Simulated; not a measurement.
**AsNH (quartet): wB97M-V, B2PLYP over vertical spin and charge gaps, def2-QZVPP**

How well do these functionals follow the top wave-function level for AsNH (quartet) over vertical spin and charge gaps?

Program: an electronic-structure code, Gaussian basis. Level of theory: def2-QZVPP, all electrons in the functionals, frozen cores in the correlation of double hybrids and RPA. These are calculated values, not measurements.

The runs, in order: wB97M-V, B2PLYP, at charge 0, quartet; charge 0, doublet; charge 0, sextet; charge 1, triplet; charge 1, quintet.

10 further runs of the same task are left out: 1 that didn't finish, 9 set aside as unsound or not needed.

**1. What is computed**

The geometry is a PBE0/def2-TZVP stationary point (not a proven minimum). No spin-orbit coupling is included. The filled d shell of As may be among the frozen orbitals whatever the setting's name suggests; the logs give the count.

3 atoms, charge 0, spin multiplicity 4.

Atoms are counted from 1 here; the program's logs count them from 0.

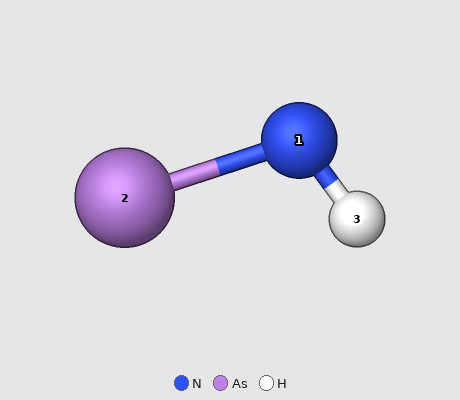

The geometry (nitrogen blue, arsenic purple, hydrogen white); atoms are numbered from 1 in the order of the file.

No dispersion term is added; wB97M-V holds VV10 nonlocal correlation.

The geometry shown and the zero of energy belong to the point charge 0, quartet. The yardstick, RCCSD(T), and other wave-function levels (R restricted, U unrestricted, valence and pair active spaces) come from earlier runs.

**2. wB97M-V, charge 0, quartet**

Input file in.yaml:

```yaml
crystal:
  periodic: [false, false, false]
  atoms:
    - {symbol: N, position_ang: [0.000000, -0.130932, 1.602053]}
    - {symbol: As, position_ang: [0.000000, 0.013459, -0.326343]}
    - {symbol: H, position_ang: [0.000000, 0.819065, 1.994823]}
basis:
  gaussian: {orbitals: "def2-QZVPP.json"}
magnetization: {spin_polarized: true, initial_magnetization: 3}
hamiltonian: {xc: {name: wB97M-V}}
output: {orbitals: {seedname: orbitals}}
```

Run with:

```console
dft run in.yaml --threads 1 --pin off --events-out ev --progress --plain --max-ram 2393MiB
```

The log of the run:

```text
Functional definition: wB97M-V
  name "wB97M-V"
  cite "Mardirossian & Head-Gordon, J. Chem. Phys. 144, 214110 (2016) doi:10.1063/1.4952647"
  cite "Becke, J. Chem. Phys. 107, 8554 (1997) doi:10.1063/1.475007"
  cite "Vydrov & Van Voorhis, J. Chem. Phys. 133, 244103 (2010) doi:10.1063/1.3521275"
  # Of w^i u^j: cxij and so on, Table III.
  parameter omega = 0.3/bohr
  parameter cx = 0.15
  parameter cx01 = 1.007
  parameter cx10 = 0.259
  parameter css00 = 0.443
  parameter css04 = -1.437
  parameter css10 = -4.535
  parameter css20 = -3.390
  parameter css43 = 4.278
  parameter cos00 = 1.000
  parameter cos10 = 1.358
  parameter cos20 = 2.924
  parameter cos21 = -8.812
  parameter cos60 = -1.390
  parameter cos61 = 9.142
  parameter b = 6.0
  parameter c = 0.01
  gx(w, u) = 1 - cx + cx01*u + cx10*w
  gss(w, u) = css00 + css04*u^4 + css10*w + css20*w^2 + css43*w^4*u^3
  gos(w, u) = cos00 + cos10*w + (cos20 + cos21*u)*w^2 + (cos60 + cos61*u)*w^6
  exchange = spin_sum(e_x_unif_sr(omega)*gx(b97_w, b97_u_x)) + cx*exact_x_sr(omega) + exact_x_lr(omega)
  correlation = spin_sum(e_c_pw_mod_same_spin*gss(b97_w, b97_u_same))
      + integral(e_c_pw_mod_opposite_spin*gos(b97_w_opposite, b97_u_opposite)) + vv10(b, c)
756 factors; their error is unknown
144 factors; integrals over basis functions are off by at most 5.7e-5 eV
mean field evaluation 1: about -62340.0245 eV, gradient 2.2e1 eV
mean field evaluation 2: about -62339.8556 eV, gradient 2.3e1 eV
mean field evaluation 4: about -62341.8768 eV, gradient 8.9e-1 eV
mean field evaluation 8: about -62341.9627 eV, gradient 3.5e-2 eV
mean field evaluation 16: about -62341.9628 eV, gradient 2.8e-4 eV
mean field -62341.96275455 eV, -2291.0248743298 hartree, gradient 3.2e-5 eV, S^2 3.758141; 1 other end points of the search recorded, 0 dependent functions left out
reference -62341.96278898 eV, -2291.0248755949 hartree; 22, 19 occupied and 154, 157 virtual orbitals, 756 factors
Total energy: -62341.96278898 eV, -2291.0248755949 hartree
```

Run time: 49 s. Hardware: 1 thread of Arm Neoverse V1, shared host; peak memory 0.62 GiB.

From the report: ⟨S²⟩ of the determinant 3.758 (pure quartet: 3.75).

**3. wB97M-V, charge 0, doublet**

in.yaml, as its differences from that of step 2:

```diff
@@ -8,3 +8,3 @@
   gaussian: {orbitals: "def2-QZVPP.json"}
-magnetization: {spin_polarized: true, initial_magnetization: 3}
+magnetization: {spin_polarized: true, initial_magnetization: 1}
 hamiltonian: {xc: {name: wB97M-V}}
```

Same command.

The log of the run:

```text
Functional definition: wB97M-V
  name "wB97M-V"
  cite "Mardirossian & Head-Gordon, J. Chem. Phys. 144, 214110 (2016) doi:10.1063/1.4952647"
  cite "Becke, J. Chem. Phys. 107, 8554 (1997) doi:10.1063/1.475007"
  cite "Vydrov & Van Voorhis, J. Chem. Phys. 133, 244103 (2010) doi:10.1063/1.3521275"
  # Of w^i u^j: cxij and so on, Table III.
  parameter omega = 0.3/bohr
  parameter cx = 0.15
  parameter cx01 = 1.007
  parameter cx10 = 0.259
  parameter css00 = 0.443
  parameter css04 = -1.437
  parameter css10 = -4.535
  parameter css20 = -3.390
  parameter css43 = 4.278
  parameter cos00 = 1.000
  parameter cos10 = 1.358
  parameter cos20 = 2.924
  parameter cos21 = -8.812
  parameter cos60 = -1.390
  parameter cos61 = 9.142
  parameter b = 6.0
  parameter c = 0.01
  gx(w, u) = 1 - cx + cx01*u + cx10*w
  gss(w, u) = css00 + css04*u^4 + css10*w + css20*w^2 + css43*w^4*u^3
  gos(w, u) = cos00 + cos10*w + (cos20 + cos21*u)*w^2 + (cos60 + cos61*u)*w^6
  exchange = spin_sum(e_x_unif_sr(omega)*gx(b97_w, b97_u_x)) + cx*exact_x_sr(omega) + exact_x_lr(omega)
  correlation = spin_sum(e_c_pw_mod_same_spin*gss(b97_w, b97_u_same))
      + integral(e_c_pw_mod_opposite_spin*gos(b97_w_opposite, b97_u_opposite)) + vv10(b, c)
756 factors; their error is unknown
144 factors; integrals over basis functions are off by at most 5.7e-5 eV
mean field evaluation 1: about -62334.3099 eV, gradient 4.4e1 eV
mean field evaluation 2: about -62297.7493 eV, gradient 8.9e1 eV
mean field evaluation 4: about -62342.9631 eV, gradient 2.7e0 eV
mean field evaluation 8: about -62343.0183 eV, gradient 2.5e-1 eV
mean field evaluation 16: about -62343.1005 eV, gradient 1.4e-1 eV
mean field evaluation 32: about -62343.0704 eV, gradient 1.5e-1 eV
mean field -62343.18587514 eV, -2291.0698231822 hartree, gradient 1.9e-5 eV, S^2 1.078589; 3 other end points of the search recorded, 0 dependent functions left out
reference -62343.18590982 eV, -2291.0698244568 hartree; 21, 20 occupied and 155, 156 virtual orbitals, 756 factors
Total energy: -62343.18590982 eV, -2291.0698244568 hartree
```

Run time: 38 s. Hardware: 1 thread of Arm Neoverse V1, shared host; peak memory 0.49 GiB.

From the report: ⟨S²⟩ of the determinant 1.079 (pure doublet: 0.75).

From charge 0, quartet: -118.0 kJ/mol.

**4. wB97M-V, charge 0, sextet**

in.yaml, as its differences from that of step 3:

```diff
@@ -8,3 +8,3 @@
   gaussian: {orbitals: "def2-QZVPP.json"}
-magnetization: {spin_polarized: true, initial_magnetization: 1}
+magnetization: {spin_polarized: true, initial_magnetization: 5}
 hamiltonian: {xc: {name: wB97M-V}}
```

Same command.

The log of the run:

```text
Functional definition: wB97M-V
  name "wB97M-V"
  cite "Mardirossian & Head-Gordon, J. Chem. Phys. 144, 214110 (2016) doi:10.1063/1.4952647"
  cite "Becke, J. Chem. Phys. 107, 8554 (1997) doi:10.1063/1.475007"
  cite "Vydrov & Van Voorhis, J. Chem. Phys. 133, 244103 (2010) doi:10.1063/1.3521275"
  # Of w^i u^j: cxij and so on, Table III.
  parameter omega = 0.3/bohr
  parameter cx = 0.15
  parameter cx01 = 1.007
  parameter cx10 = 0.259
  parameter css00 = 0.443
  parameter css04 = -1.437
  parameter css10 = -4.535
  parameter css20 = -3.390
  parameter css43 = 4.278
  parameter cos00 = 1.000
  parameter cos10 = 1.358
  parameter cos20 = 2.924
  parameter cos21 = -8.812
  parameter cos60 = -1.390
  parameter cos61 = 9.142
  parameter b = 6.0
  parameter c = 0.01
  gx(w, u) = 1 - cx + cx01*u + cx10*w
  gss(w, u) = css00 + css04*u^4 + css10*w + css20*w^2 + css43*w^4*u^3
  gos(w, u) = cos00 + cos10*w + (cos20 + cos21*u)*w^2 + (cos60 + cos61*u)*w^6
  exchange = spin_sum(e_x_unif_sr(omega)*gx(b97_w, b97_u_x)) + cx*exact_x_sr(omega) + exact_x_lr(omega)
  correlation = spin_sum(e_c_pw_mod_same_spin*gss(b97_w, b97_u_same))
      + integral(e_c_pw_mod_opposite_spin*gos(b97_w_opposite, b97_u_opposite)) + vv10(b, c)
756 factors; their error is unknown
144 factors; integrals over basis functions are off by at most 5.7e-5 eV
mean field evaluation 1: about -62335.9445 eV, gradient 1.4e1 eV
mean field evaluation 2: about -62336.3433 eV, gradient 9.9e0 eV
mean field evaluation 4: about -62336.6880 eV, gradient 7.2e-1 eV
mean field evaluation 8: about -62336.6935 eV, gradient 4.7e-2 eV
mean field evaluation 16: about -62336.7761 eV, gradient 2.8e-3 eV
mean field -62336.77612267 eV, -2290.8342691238 hartree, gradient 2.4e-5 eV, S^2 8.756504; 0 other end points of the search recorded, 0 dependent functions left out
reference -62336.77615467 eV, -2290.8342702996 hartree; 23, 18 occupied and 153, 158 virtual orbitals, 756 factors
Total energy: -62336.77615467 eV, -2290.8342702996 hartree
```

It took 22 s on 1 thread of Arm Neoverse V1, shared host; peak memory 0.45 GiB.

From the report: ⟨S²⟩ of the determinant 8.757 (pure sextet: 8.75).

From charge 0, quartet: +500.4 kJ/mol.

**5. wB97M-V, charge 1, triplet**

in.yaml, as its differences from that of step 4:

```diff
@@ -8,3 +8,4 @@
   gaussian: {orbitals: "def2-QZVPP.json"}
-magnetization: {spin_polarized: true, initial_magnetization: 5}
+total_charge: 1
+magnetization: {spin_polarized: true, initial_magnetization: 2}
 hamiltonian: {xc: {name: wB97M-V}}
```

Launched as before.

The log of the run:

```text
Functional definition: wB97M-V
  name "wB97M-V"
  cite "Mardirossian & Head-Gordon, J. Chem. Phys. 144, 214110 (2016) doi:10.1063/1.4952647"
  cite "Becke, J. Chem. Phys. 107, 8554 (1997) doi:10.1063/1.475007"
  cite "Vydrov & Van Voorhis, J. Chem. Phys. 133, 244103 (2010) doi:10.1063/1.3521275"
  # Of w^i u^j: cxij and so on, Table III.
  parameter omega = 0.3/bohr
  parameter cx = 0.15
  parameter cx01 = 1.007
  parameter cx10 = 0.259
  parameter css00 = 0.443
  parameter css04 = -1.437
  parameter css10 = -4.535
  parameter css20 = -3.390
  parameter css43 = 4.278
  parameter cos00 = 1.000
  parameter cos10 = 1.358
  parameter cos20 = 2.924
  parameter cos21 = -8.812
  parameter cos60 = -1.390
  parameter cos61 = 9.142
  parameter b = 6.0
  parameter c = 0.01
  gx(w, u) = 1 - cx + cx01*u + cx10*w
  gss(w, u) = css00 + css04*u^4 + css10*w + css20*w^2 + css43*w^4*u^3
  gos(w, u) = cos00 + cos10*w + (cos20 + cos21*u)*w^2 + (cos60 + cos61*u)*w^6
  exchange = spin_sum(e_x_unif_sr(omega)*gx(b97_w, b97_u_x)) + cx*exact_x_sr(omega) + exact_x_lr(omega)
  correlation = spin_sum(e_c_pw_mod_same_spin*gss(b97_w, b97_u_same))
      + integral(e_c_pw_mod_opposite_spin*gos(b97_w_opposite, b97_u_opposite)) + vv10(b, c)
756 factors; their error is unknown
144 factors; integrals over basis functions are off by at most 5.7e-5 eV
mean field evaluation 1: about -62314.3473 eV, gradient 6.3e1 eV
mean field evaluation 2: about -62255.3859 eV, gradient 1.1e2 eV
mean field evaluation 4: about -62332.4693 eV, gradient 6.6e0 eV
mean field evaluation 8: about -62332.7060 eV, gradient 4.6e-1 eV
mean field evaluation 16: about -62332.8101 eV, gradient 6.1e-2 eV
mean field evaluation 32: about -62332.8499 eV, gradient 7.2e-1 eV
mean field evaluation 64: about -62332.8387 eV, gradient 3.4e0 eV
mean field -62333.21488582 eV, -2290.7033960833 hartree, gradient 4.1e-6 eV, S^2 2.005984; 6 other end points of the search recorded, 0 dependent functions left out
reference -62333.21492331 eV, -2290.7033974610 hartree; 21, 19 occupied and 155, 157 virtual orbitals, 756 factors
Total energy: -62333.21492331 eV, -2290.7033974610 hartree
```

It took 1.7 min on 1 thread of Arm Neoverse V1, shared host; peak memory 0.62 GiB.

From the report: ⟨S²⟩ of the determinant 2.006 (pure triplet: 2.00).

From charge 0, quartet: +844.0 kJ/mol.

**6. wB97M-V, charge 1, quintet**

in.yaml, as its differences from that of step 5:

```diff
@@ -9,3 +9,3 @@
 total_charge: 1
-magnetization: {spin_polarized: true, initial_magnetization: 2}
+magnetization: {spin_polarized: true, initial_magnetization: 4}
 hamiltonian: {xc: {name: wB97M-V}}
```

Launched as before.

The log of the run:

```text
Functional definition: wB97M-V
  name "wB97M-V"
  cite "Mardirossian & Head-Gordon, J. Chem. Phys. 144, 214110 (2016) doi:10.1063/1.4952647"
  cite "Becke, J. Chem. Phys. 107, 8554 (1997) doi:10.1063/1.475007"
  cite "Vydrov & Van Voorhis, J. Chem. Phys. 133, 244103 (2010) doi:10.1063/1.3521275"
  # Of w^i u^j: cxij and so on, Table III.
  parameter omega = 0.3/bohr
  parameter cx = 0.15
  parameter cx01 = 1.007
  parameter cx10 = 0.259
  parameter css00 = 0.443
  parameter css04 = -1.437
  parameter css10 = -4.535
  parameter css20 = -3.390
  parameter css43 = 4.278
  parameter cos00 = 1.000
  parameter cos10 = 1.358
  parameter cos20 = 2.924
  parameter cos21 = -8.812
  parameter cos60 = -1.390
  parameter cos61 = 9.142
  parameter b = 6.0
  parameter c = 0.01
  gx(w, u) = 1 - cx + cx01*u + cx10*w
  gss(w, u) = css00 + css04*u^4 + css10*w + css20*w^2 + css43*w^4*u^3
  gos(w, u) = cos00 + cos10*w + (cos20 + cos21*u)*w^2 + (cos60 + cos61*u)*w^6
  exchange = spin_sum(e_x_unif_sr(omega)*gx(b97_w, b97_u_x)) + cx*exact_x_sr(omega) + exact_x_lr(omega)
  correlation = spin_sum(e_c_pw_mod_same_spin*gss(b97_w, b97_u_same))
      + integral(e_c_pw_mod_opposite_spin*gos(b97_w_opposite, b97_u_opposite)) + vv10(b, c)
756 factors; their error is unknown
144 factors; integrals over basis functions are off by at most 5.7e-5 eV
mean field evaluation 1: about -62326.0215 eV, gradient 3.5e1 eV
mean field evaluation 2: about -62325.9940 eV, gradient 3.6e1 eV
mean field evaluation 4: about -62331.3370 eV, gradient 2.5e0 eV
mean field evaluation 8: about -62331.3994 eV, gradient 1.1e-1 eV
mean field evaluation 16: about -62331.4832 eV, gradient 1.0e-3 eV
mean field -62331.48324084 eV, -2290.6397593041 hartree, gradient 2.3e-5 eV, S^2 6.006480; 0 other end points of the search recorded, 0 dependent functions left out
reference -62331.48327634 eV, -2290.6397606088 hartree; 22, 18 occupied and 154, 158 virtual orbitals, 756 factors
Total energy: -62331.48327634 eV, -2290.6397606088 hartree
```

Wall time 20 s (1 thread of Arm Neoverse V1, shared host); peak memory 0.45 GiB.

From the report: ⟨S²⟩ of the determinant 6.006 (pure quintet: 6.00).

From charge 0, quartet: +1011.1 kJ/mol.

[end of part 1 of 2]
